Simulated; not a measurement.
## C5H14Si: single-point calculation

The run: single-point calculation of C5H14Si. Method and program: RKS r2SCAN-rvv10/6-31G.

Some settings of this run were made unusual or wrong on purpose. The geometry was changed on purpose from one at this level: PBE-D4/def2-SVP. Figures and captions count atoms from 1; the log counts them from 0 in places.

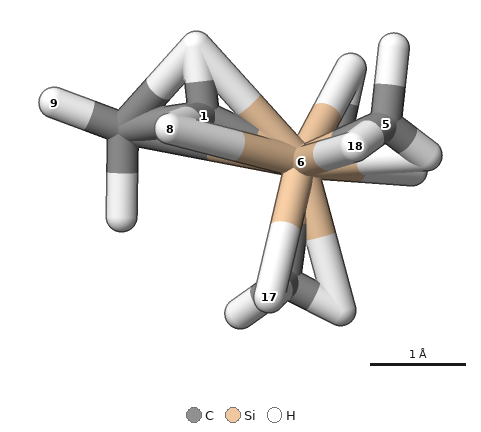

**Figure 1.** The structure (stick view, seen at a tilt; atoms are numbered from 1 in the order of the input).

Input file:
```yaml
crystal:
  periodic: [false, false, false]
  atoms:
    - {symbol: C, position_ang: [-0.070595, -0.157680, 0.894877]}
    - {symbol: C, position_ang: [0.446924, 0.571704, 1.486695]}
    - {symbol: C, position_ang: [0.971201, -0.155041, -0.651015]}
    - {symbol: C, position_ang: [-0.625562, 0.924562, -0.624571]}
    - {symbol: C, position_ang: [-0.756888, -1.243984, -0.705932]}
    - {symbol: Si, position_ang: [-0.093148, -0.163646, -0.247997]}
    - {symbol: H, position_ang: [0.228132, -0.714394, 1.277219]}
    - {symbol: H, position_ang: [-0.819976, -0.171365, 1.295442]}
    - {symbol: H, position_ang: [0.439739, 0.639086, 2.263525]}
    - {symbol: H, position_ang: [1.192193, 0.680291, 1.085548]}
    - {symbol: H, position_ang: [0.118403, 1.350029, 1.098005]}
    - {symbol: H, position_ang: [1.524681, 0.391638, -0.550932]}
    - {symbol: H, position_ang: [0.974456, -0.184444, -1.535799]}
    - {symbol: H, position_ang: [1.306973, -0.797224, -0.493718]}
    - {symbol: H, position_ang: [-0.651007, 0.934882, -1.290022]}
    - {symbol: H, position_ang: [-0.365827, 1.571460, -0.427968]}
    - {symbol: H, position_ang: [-1.459599, 0.819723, -0.397400]}
    - {symbol: H, position_ang: [-1.273681, -1.075604, -0.437432]}
    - {symbol: H, position_ang: [-0.347642, -1.893169, -0.463265]}
    - {symbol: H, position_ang: [-0.677438, -1.087801, -1.270145]}
basis:
  gaussian: {orbitals: 6-31G}
hamiltonian: {xc: {name: r2SCAN}, dispersion: rvv10}
scf: {lower_state_search: light}
output: {forces: true}
```

Machine: 4 threads of Arm Neoverse V1, 23 GiB of memory available, shared host.

Launch command:
```bash
dft run in.yaml --threads 4 --pin off --events-out ev --progress --plain --max-ram 4787MiB
```

What the program printed:
```
Functional definition: r2SCAN+rVV10
  name "r2SCAN+rVV10"
  cite "Furness, Kaplan, Ning, Perdew & Sun, J. Phys. Chem. Lett. 11, 8208 (2020) doi:10.1021/acs.jpclett.0c02405"
  cite "Furness, Kaplan, Ning, Perdew & Sun, J. Phys. Chem. Lett. 11, 9248 (2020) doi:10.1021/acs.jpclett.0c03077"
  cite "Vydrov & Van Voorhis, J. Chem. Phys. 133, 244103 (2010) doi:10.1063/1.3521275"
  cite "Sabatini, Gorni & de Gironcoli, Phys. Rev. B 87, 041108(R) (2013) doi:10.1103/PhysRevB.87.041108"
  cite "Ning et al., Phys. Rev. B 106, 075422 (2022) doi:10.1103/PhysRevB.106.075422"
  parent "r2scan"
  parameter k0 = 0.174
  parameter k1 = 0.065
  parameter a1 = 4.9479
  exchange = r2scan_x(k0 = k0, k1 = k1, a1 = a1)
  correlation = r2scan_c + rvv10(11.95, 0.0093)
1223 factors; integrals over basis functions are off by at most 1.2e-4 eV
mean field evaluation 1: about -13098.3914 eV, gradient 1.5e2 eV
mean field evaluation 2: about -12984.2417 eV, gradient 2.5e2 eV
mean field evaluation 4: about -13148.6932 eV, gradient 1.0e1 eV
mean field evaluation 8: about -13148.9056 eV, gradient 2.2e-1 eV
mean field evaluation 16: about -13148.9057 eV, gradient 5.9e-5 eV
mean field -13148.90568464 eV, -483.2133712622 hartree, gradient 5.9e-5 eV, S^2 0.000000; 0 other end points of the search recorded, 0 dependent functions left out
the calculation of the forces begins
reference -13148.90569278 eV, -483.2133715612 hartree; 29, 29 occupied and 57, 57 virtual orbitals, 1223 factors
Total energy: -13148.90569278 eV, -483.2133715612 hartree
Atom 0 at    -0.070595    -0.157680     0.894877 Å, force   -20.907866    -7.522341    49.148942 eV/Å
Atom 1 at     0.446924     0.571704     1.486695 Å, force    11.227230    24.977347     3.655713 eV/Å
Atom 2 at     0.971201    -0.155041    -0.651015 Å, force    55.832483    10.056058   -35.188702 eV/Å
Atom 3 at    -0.625562     0.924562    -0.624571 Å, force   -25.577599     9.901471    24.270753 eV/Å
Atom 4 at    -0.756888    -1.243984    -0.705932 Å, force    31.046126   -52.932260    31.578186 eV/Å
Atom 5 at    -0.093148    -0.163646    -0.247997 Å, force   -44.379545   -14.870429   -26.965800 eV/Å
Atom 6 at     0.228132    -0.714394     1.277219 Å, force    12.877743   -30.013817    15.717424 eV/Å
Atom 7 at    -0.819976    -0.171365     1.295442 Å, force   -15.596391    -1.443490     6.212142 eV/Å
Atom 8 at     0.439739     0.639086     2.263525 Å, force     0.404171     2.251672    28.208033 eV/Å
Atom 9 at     1.192193     0.680291     1.085548 Å, force    17.074556     2.870850    -4.299119 eV/Å
Atom 10 at     0.118403     1.350029     1.098005 Å, force    -2.645256    10.506411    -0.494102 eV/Å
Atom 11 at     1.524681     0.391638    -0.550932 Å, force    18.336691    18.024627     3.480382 eV/Å
Atom 12 at     0.974456    -0.184444    -1.535799 Å, force     0.774918    -0.257541   -12.315662 eV/Å
Atom 13 at     1.306973    -0.797224    -0.493718 Å, force    17.269191   -30.022748     7.377955 eV/Å
Atom 14 at    -0.651007     0.934882    -1.290022 Å, force    -2.348317     1.881650   -57.702499 eV/Å
Atom 15 at    -0.365827     1.571460    -0.427968 Å, force    13.503261    35.002260    10.810709 eV/Å
Atom 16 at    -1.459599     0.819723    -0.397400 Å, force   -13.746920     0.527701     3.620709 eV/Å
Atom 17 at    -1.273681    -1.075604    -0.437432 Å, force   -72.765329    19.082668    35.821682 eV/Å
Atom 18 at    -0.347642    -1.893169    -0.463265 Å, force     9.509695   -18.601608     6.073053 eV/Å
Atom 19 at    -0.677438    -1.087801    -1.270145 Å, force    10.111159    20.581520   -89.009799 eV/Å
Dipole moment:     0.133260     0.010795     0.050816 e Å
```

Outcome:

| quantity | value |
| --- | --- |
| outcome | converged |
| total energy | −13148.9057 eV |
| SCF solution under orbital rotations | stable |
| largest force (length of the vector) | 91.916 eV/Å |
| dipole moment | 0.69 D |
| wall time | 6 s (CPU time 22 s) |
| peak memory | 0.21 GiB |

Diagnosis:

The input was spoiled on purpose: squeeze. The run converged all the same; its numbers are those of the faulty input and shouldn't be used.
